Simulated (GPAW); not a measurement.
## CsBr (Pm-3m): G0W0 on several meshes in GPAW

How does the mesh move the gap of CsBr (Pm-3m)?

Program: GPAW 26.7.0. Level of theory: LDA and many-body steps on it, plane waves. Results are calculated unless marked as measured.

The database entry behind the starting cell differs from later determinations by our own check (0.1 to 0.3 % short, probably kX units), so it need not match the best structure at ambient conditions.

## (1) The structure

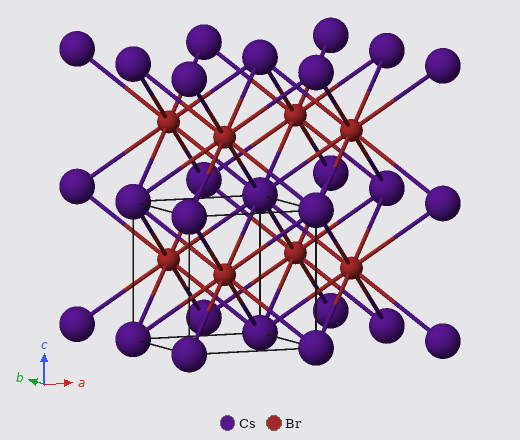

The starting structure, seen slightly off an axis (caesium purple, bromine red). 2×2×2 cells are drawn. Some periodic images of atoms are drawn too.

Structure file:

```xyz
2
Lattice="4.2860 0.0000 0.0000 0.0000 4.2860 0.0000 0.0000 0.0000 4.2860" Properties=species:S:1:pos:R:3 pbc="T T T"
Cs    0.0000    0.0000    0.0000
Br    2.1430    2.1430    2.1430
```

The cell and positions come from the Crystallography Open Database and are kept as given unless a step says otherwise. Spin-orbit coupling is left out unless a step names it.

## (2) Empty states on the mesh, 4×4×4 mesh, 371 bands

This step: GPAW 26.7.0; DFT, LDA, plane waves, PAW.

The sums over transitions need many empty states on a uniform mesh; this step solves for them.

The input, run.py:

```python
import json
import numpy as np
from gpaw.mpi import world
from gpaw import GPAW

calc = GPAW('gs.gpw').fixed_density(kpts={'size': (4, 4, 4), 'gamma': True},
    parallel={'domain': 1, 'band': 1},
    txt='nscf.txt')
calc.diagonalize_full_hamiltonian(nbands=371)
calc.write('full.gpw', mode='all')
res = {}
kpts = calc.get_ibz_k_points()
res['kpts'] = kpts
res['eigenvalues'] = [calc.get_eigenvalues(kpt=k) for k in range(len(kpts))]
res['n_electrons'] = calc.get_number_of_electrons()

if world.rank == 0:
    with open('result.json', 'w') as f:
        json.dump(res, f, default=lambda x: x.tolist())
```

Command:

```console
mpirun -n 4 gpaw python run.py
```

Numbers of over 12 decimals in the logs are rounded to 6 here.

The log of the run:

```text
Diagonalizing LCAO Hamiltonian
Converting LCAO to pw mode
convergence criteria:
- Maximum integral of absolute [eigenst]ate change: 4e-08 eV^2 / valence electron
maximum number of iterations: 100

SCF iterations
|iter     |     time |      energy | eigst |  dens |
|iter:   1|  |             | +1.39 |       |
|iter:   2|  |             | +0.09 |       |
|iter:   3|  |             | -0.38 |       |
[...]
|iter:   7|  |             | -5.18 |       |
|iter:   8|  |             | -6.45 |       |
|iter:   9|  |             | -7.48c|       |
SCF steps: 9
  __  _  _
 | _ |_)|_||  |
 |__||  | ||/\| - 26.7.0

Input parameters:
  mode=PW(ecut=450.000000),
  convergence={'density': 1e-06, 'bands': -3},
  gpts=array([21, 21, 21]),
  kpts=MonkhorstPack(size=(4, 4, 4), gamma=True),
  maxiter=100,
  nbands=15,
  occupations=Occupations(name='fermi-dirac', width=0.001, fixmagmom=False),
  parallel={'domain': 1, 'band': 1},
  xc=XC(name='LDA')
Matrix size: 1743x1743
# Writing to full.gpw (mode='all')
  [... matrices ...]

timing:  # [seconds]
  Total: 7.214  # ━━━━━━━━━━━━━━━━━━━━━━━━━━━━━━━━━━━━━━━━━━━━━━━━━━━━━━━━━━━
```

Wall time 10 s (4 MPI ranks of Intel Xeon 6975P-C (Granite Rapids), shared host); peak memory 1.6 GiB; 40 s of CPU time.

Numbers from this step:

```yaml
gap: 4.136 eV
k_of_the_valence_top: 0, 0, 0
k_of_the_conduction_bottom: 0, 0, 0
least_direct_gap: 4.136 eV
k_points_computed: 10
lowest_point_of_the_top_converged_band_above_the_valence_top: 153.0536 eV
```

On this mesh the gap is 4.136 eV.

## (3) 4×4×4

G0W0 replaces the xc potential by the self-energy, built once from these orbitals. Only a window of levels is corrected, while the sums run over the empty bands that the input names.

This step: G0W0 on LDA, plane waves, PAW.

The input, run.py:

```python
import json
import numpy as np
from gpaw.mpi import world
from gpaw.response.g0w0 import G0W0

gw = G0W0('full.gpw',
    filename='gw',
    kpts=[0],
    bands=(6, 10),
    ecut=96,
    nbands=168,
    integrate_gamma='WS',
    ppa=True)
gw.calculate()
res = {mode: {k: v for k, v in r.items() if k != 'sigma_eskwn'}
       for mode, r in gw.all_results.items()}

if world.rank == 0:
    with open('result.json', 'w') as f:
        json.dump(res, f, default=lambda x: x.tolist())
```

Command:

```console
mpirun -n 4 gpaw python run.py
```

The log of the run:

```text
Using integrator: PointIntegrator
FrequencyGridDescriptor(from 0.000+0.000j to 0.000+27.211j eV, 2 points)
Nonperiodic BCs:  [False False False]
Using integrator: PointIntegrator
FrequencyGridDescriptor(from 0.000+0.000j to 0.000+27.211j eV, 2 points)
Nonperiodic BCs:  [False False False]
  ___  _ _ _
 |   || | | |
 | | || | | |
 |__ ||_____|
 |___|

BZ k-points: Symmetries present (total): 48

  [... matrices ...]
64 k-points: 4 x 4 x 4 Monkhorst-Pack grid + [1/8,1/8,1/8]
10 k-points in the irreducible part of the Brillouin zone
       k-points in crystal coordinates                weights
   0:     0.00000000    0.00000000    0.00000000          1/64
   1:     0.25000000    0.00000000    0.00000000          6/64
   2:     0.25000000    0.25000000    0.00000000         12/64
   3:     0.25000000    0.25000000    0.25000000          8/64
   4:     0.50000000    0.00000000    0.00000000          3/64
   5:     0.50000000    0.25000000    0.00000000         12/64
   6:     0.50000000    0.25000000    0.25000000         12/64
   7:     0.50000000    0.50000000    0.00000000          3/64
   8:     0.50000000    0.50000000    0.25000000          6/64
   9:     0.50000000    0.50000000    0.50000000          1/64

Distributing spins, k-points and bands (1 x 1 x 4) over 4 processes
Number of blocks: 1

Quasi particle states:
k-points (IBZ indices): [0]
Band range: (6, 10)
  [... matrices ...]
Computational parameters:
Plane wave cut-off: 96 eV
Number of bands: 168
Coulomb cutoff: None
Broadening: 0.1 eV

fxc modes: GW
Kernel: RPA
Using Godby-Needs plasmon-pole approximation:
  Fitting energy: i*E0, E0 = 1.000 Hartree
Summing all q:

Calculating screened Coulomb potential
No Coulomb truncation
FrequencyGridDescriptor(from 0.000+0.000j to 0.000+27.211j eV, 2 points)
Removing empty qpoint cache files...

Calculating chi0 body with:
    Ground state adapter containing:
    Number of spins: 1
    Number of kpoints: 64
    Number of irreducible kpoints: 10
    Number of completely occupied states: 8
    Number of partially occupied states: 8
    Occupied states memory: 1.130493 M / cpu

    Linear response parametrization:
    q_c: [0.0, 0.0, 0.0]
    Number of frequency points: 2
    Planewave cutoff: 96.0
    Number of bands: 168
    Number of planewaves: 171
    Broadening (eta): 1e-06
    comm.size: 4
    kncomm.size: 4
    blockcomm.size: 1

    Memory estimate of potentially large arrays:
        chi0_wGG: 0.892365 M / cpu
Integrating chi0 body.

Symmetries of q_c:
    Direct symmetries (Uq -> q): 48
    Indirect symmetries (TUq -> q): 0
In total 48 allowed symmetries.

  [... matrices ...]
10 groups of equivalent kpoints. 84.375% reduction.

Integral kind: response function
Integrating chi0 head and wings.

Symmetries of q_c:
    Direct symmetries (Uq -> q): 48
    Indirect symmetries (TUq -> q): 0
In total 48 allowed symmetries.

  [... matrices ...]
10 groups of equivalent kpoints. 84.375% reduction.

Integral kind: response function wings

Calculating chi0 body with:
    Ground state adapter containing:
    Number of spins: 1
    Number of kpoints: 64
    Number of irreducible kpoints: 10
    Number of completely occupied states: 8
    Number of partially occupied states: 8
    Occupied states memory: 1.130493 M / cpu

[... the further q-points ...]

Results:
f:      Occupation numbers
eps:     KS-eigenvalues [eV]
vxc:     KS vxc [eV]
exx:     Exact exchange [eV]
sigma:   Self-energies [eV]
dsigma:  Self-energy derivatives
Z:       Renormalization factors
qp:      QP-energies [eV]

k-point 0 (0): (0.000, 0.000, 0.000)                GW
band       f     eps     vxc     exx   sigma  dsigma       Z      qp
                                                                   GW
   6   1.000   1.970 -15.954 -19.451   1.950  -0.239   0.807   0.721
   7   1.000   1.970 -15.954 -19.451   1.950  -0.239   0.807   0.721
   8   0.000   6.106  -9.861  -5.364  -3.200  -0.164   0.859   7.220
   9   0.000   6.659  -8.452  -4.042  -3.214  -0.166   0.857   7.685
```

Wall time 25 s (4 MPI ranks); peak memory 1.2 GiB.

Numbers from this step:

```yaml
g0w0_gap_on_the_points_computed: 6.500 eV
least_direct_g0w0_gap_on_the_computed_points: 6.500 eV
z_at_the_valence_top: 0.8073
z_at_the_conduction_bottom: 0.8588
starting_gap_on_the_mesh: 4.136 eV
k_of_the_valence_top: 0, 0, 0
k_of_the_conduction_bottom: 0, 0, 0
```

The gap on the mesh goes from 4.14 eV to 6.50 eV, a correction of +2.36 eV.

## (4) Empty states on the mesh, 2×2×2 mesh, 178 bands

This step: DFT, LDA, plane waves, PAW.

The input, run.py:

```python
import json
import numpy as np
from gpaw.mpi import world
from gpaw import GPAW

calc = GPAW('gs.gpw').fixed_density(kpts={'size': (2, 2, 2), 'gamma': True},
    parallel={'domain': 1, 'band': 1},
    txt='nscf.txt')
calc.diagonalize_full_hamiltonian(nbands=178)
calc.write('full.gpw', mode='all')
res = {}
kpts = calc.get_ibz_k_points()
res['kpts'] = kpts
res['eigenvalues'] = [calc.get_eigenvalues(kpt=k) for k in range(len(kpts))]
res['n_electrons'] = calc.get_number_of_electrons()

if world.rank == 0:
    with open('result.json', 'w') as f:
        json.dump(res, f, default=lambda x: x.tolist())
```

Command:

```console
mpirun -n 4 gpaw python run.py
```

The log of the run:

```text
Diagonalizing LCAO Hamiltonian
Converting LCAO to pw mode
convergence criteria:
- Maximum integral of absolute [eigenst]ate change: 4e-08 eV^2 / valence electron
maximum number of iterations: 100

SCF iterations
|iter     |     time |      energy | eigst |  dens |
|iter:   1|  |             | +1.35 |       |
|iter:   2|  |             | +0.05 |       |
|iter:   3|  |             | -0.03 |       |
[...]
|iter:   7|  |             | -4.86 |       |
|iter:   8|  |             | -6.16 |       |
|iter:   9|  |             | -7.49c|       |
SCF steps: 9
  __  _  _
 | _ |_)|_||  |
 |__||  | ||/\| - 26.7.0

Input parameters:
  mode=PW(ecut=450.000000),
  convergence={'density': 1e-06, 'bands': -3},
  gpts=array([21, 21, 21]),
  kpts=MonkhorstPack(size=(2, 2, 2), gamma=True),
  maxiter=100,
  nbands=15,
  occupations=Occupations(name='fermi-dirac', width=0.001, fixmagmom=False),
  parallel={'domain': 1, 'band': 1},
  xc=XC(name='LDA')
Matrix size: 1743x1743
# Writing to full.gpw (mode='all')
  [... matrices ...]

timing:  # [seconds]
  Total: 2.295  # ━━━━━━━━━━━━━━━━━━━━━━━━━━━━━━━━━━━━━━━━━━━━━━━━━━━━━━━━━━━
```

The job ended after 4.9 s (4 MPI ranks; peak memory 1.4 GiB).

Numbers from this step:

```yaml
gap: 4.136 eV
k_of_the_valence_top: 0, 0, 0
k_of_the_conduction_bottom: 0, 0, 0
least_direct_gap: 4.136 eV
k_points_computed: 4
lowest_point_of_the_top_converged_band_above_the_valence_top: 90.2266 eV
```

On this mesh the gap is 4.136 eV.

## (5) 2×2×2

This step: G0W0 on LDA, plane waves, PAW.

The input, run.py:

```python
import json
import numpy as np
from gpaw.mpi import world
from gpaw.response.g0w0 import G0W0

gw = G0W0('full.gpw',
    filename='gw',
    kpts=[0],
    bands=(6, 10),
    ecut=96,
    nbands=168,
    integrate_gamma='WS',
    ppa=True)
gw.calculate()
res = {mode: {k: v for k, v in r.items() if k != 'sigma_eskwn'}
       for mode, r in gw.all_results.items()}

if world.rank == 0:
    with open('result.json', 'w') as f:
        json.dump(res, f, default=lambda x: x.tolist())
```

Command:

```console
mpirun -n 4 gpaw python run.py
```

The log of the run:

```text
Using integrator: PointIntegrator
FrequencyGridDescriptor(from 0.000+0.000j to 0.000+27.211j eV, 2 points)
Nonperiodic BCs:  [False False False]
Using integrator: PointIntegrator
FrequencyGridDescriptor(from 0.000+0.000j to 0.000+27.211j eV, 2 points)
Nonperiodic BCs:  [False False False]
  ___  _ _ _
 |   || | | |
 | | || | | |
 |__ ||_____|
 |___|

BZ k-points: Symmetries present (total): 48

  [... matrices ...]
8 k-points: 2 x 2 x 2 Monkhorst-Pack grid + [1/4,1/4,1/4]
4 k-points in the irreducible part of the Brillouin zone
       k-points in crystal coordinates                weights
   0:     0.00000000    0.00000000    0.00000000          1/8
   1:     0.50000000    0.00000000    0.00000000          3/8
   2:     0.50000000    0.50000000    0.00000000          3/8
   3:     0.50000000    0.50000000    0.50000000          1/8

Distributing spins, k-points and bands (1 x 1 x 4) over 4 processes
Number of blocks: 1

Quasi particle states:
k-points (IBZ indices): [0]
Band range: (6, 10)
  [... matrices ...]
Computational parameters:
Plane wave cut-off: 96 eV
Number of bands: 168
Coulomb cutoff: None
Broadening: 0.1 eV

fxc modes: GW
Kernel: RPA
Using Godby-Needs plasmon-pole approximation:
  Fitting energy: i*E0, E0 = 1.000 Hartree
Summing all q:

Calculating screened Coulomb potential
No Coulomb truncation
FrequencyGridDescriptor(from 0.000+0.000j to 0.000+27.211j eV, 2 points)
Removing empty qpoint cache files...

Calculating chi0 body with:
    Ground state adapter containing:
    Number of spins: 1
    Number of kpoints: 8
    Number of irreducible kpoints: 4
    Number of completely occupied states: 8
    Number of partially occupied states: 8
    Occupied states memory: 1.130493 M / cpu

    Linear response parametrization:
    q_c: [0.0, 0.0, 0.0]
    Number of frequency points: 2
    Planewave cutoff: 96.0
    Number of bands: 168
    Number of planewaves: 171
    Broadening (eta): 1e-06
    comm.size: 4
    kncomm.size: 4
    blockcomm.size: 1

    Memory estimate of potentially large arrays:
        chi0_wGG: 0.892365 M / cpu
Integrating chi0 body.

Symmetries of q_c:
    Direct symmetries (Uq -> q): 48
    Indirect symmetries (TUq -> q): 0
In total 48 allowed symmetries.

  [... matrices ...]
4 groups of equivalent kpoints. 50.0% reduction.

Integral kind: response function
Integrating chi0 head and wings.

Symmetries of q_c:
    Direct symmetries (Uq -> q): 48
    Indirect symmetries (TUq -> q): 0
In total 48 allowed symmetries.

  [... matrices ...]
4 groups of equivalent kpoints. 50.0% reduction.

Integral kind: response function wings

Calculating chi0 body with:
    Ground state adapter containing:
    Number of spins: 1
    Number of kpoints: 8
    Number of irreducible kpoints: 4
    Number of completely occupied states: 8
    Number of partially occupied states: 8
    Occupied states memory: 1.130493 M / cpu

    Linear response parametrization:
[... the further q-points ...]

Results:
f:      Occupation numbers
eps:     KS-eigenvalues [eV]
vxc:     KS vxc [eV]
exx:     Exact exchange [eV]
sigma:   Self-energies [eV]
dsigma:  Self-energy derivatives
Z:       Renormalization factors
qp:      QP-energies [eV]

k-point 0 (0): (0.000, 0.000, 0.000)                GW
band       f     eps     vxc     exx   sigma  dsigma       Z      qp
                                                                   GW
   6   1.000   1.970 -15.954 -19.643   2.119  -0.240   0.807   0.704
   7   1.000   1.970 -15.954 -19.643   2.119  -0.240   0.807   0.704
   8   0.000   6.106  -9.861  -5.168  -3.424  -0.175   0.851   7.188
   9   0.000   6.659  -8.452  -3.935  -3.393  -0.177   0.850   7.614
```

Run time: 5.8 s. Hardware: 4 MPI ranks; peak memory 1 GiB.

This step gave:

* G0W0 gap on the points computed: 6.484 eV
* least direct G0W0 gap on the computed points: 6.484 eV
* Z at the valence top: 0.8068
* Z at the conduction bottom: 0.8514
* starting gap on the mesh: 4.136 eV
* k of the valence top: 0, 0, 0
* k of the conduction bottom: 0, 0, 0

Against G0W0 in GPAW (4×4×4 mesh, 168 bands, screening to 96 eV, Godby-Needs plasmon pole), the gap moves by −0.016 eV.

## (6) Side by side

Times are wall times on 4 MPI ranks of Intel Xeon 6975P-C (Granite Rapids), shared host, good to a factor of about two.

```tsv
run	mesh	bands	screening cutoff (eV)	DFT gap (eV)	gap on the mesh (eV)	direct (eV)	time
4×4×4	4×4×4	168	96	4.136	6.500	6.500	25 s
2×2×2	2×2×2	168	96	4.136	6.484	6.484	5.8 s
```

## (7) Results

| Property | Result |
| --- | --- |
| 4×4×4 | 6.500 eV |
| 2×2×2 | 6.484 eV |
| known limits | not at the basis limit; no spin-orbit coupling; coarse k mesh |

2×2×2: −0.016 eV against 4×4×4. Bands and cutoff are finite, so the gap is not at the basis limit. The miss can reach some tenths of an eV and take either sign; the mesh is an error of its own. These stock PAW sets were not made for GW; the filled d or f shell of Br lies in the frozen core, which bears on start and correction. In the G0W0 runs levels were corrected at 1 k point alone, so a gap called «on the mesh» is the least over those, and an edge elsewhere would be missed. Mesh or cutoff lie under what a gap needs, so these runs test behaviour and cost; their gaps are not to be quoted. The many-body steps are scalar-relativistic: spin-orbit coupling is not in them.

[Paths, hosts, dates, memory and timing lines, banners, echoed tables and standing remarks are left out of the program output.]

[Logs are printed without paths, hosts, clocks, repeated set-up lines and the standing remarks that a program may print on its own settings, such as how far it seeks lower states.]

[Runs of the session that timed out or met a known fault of the program may be left out.]

[Hosts, paths, dates, database ids (printed as entryN), source tags and the programs' standing remarks are cut or masked in the printed files.]
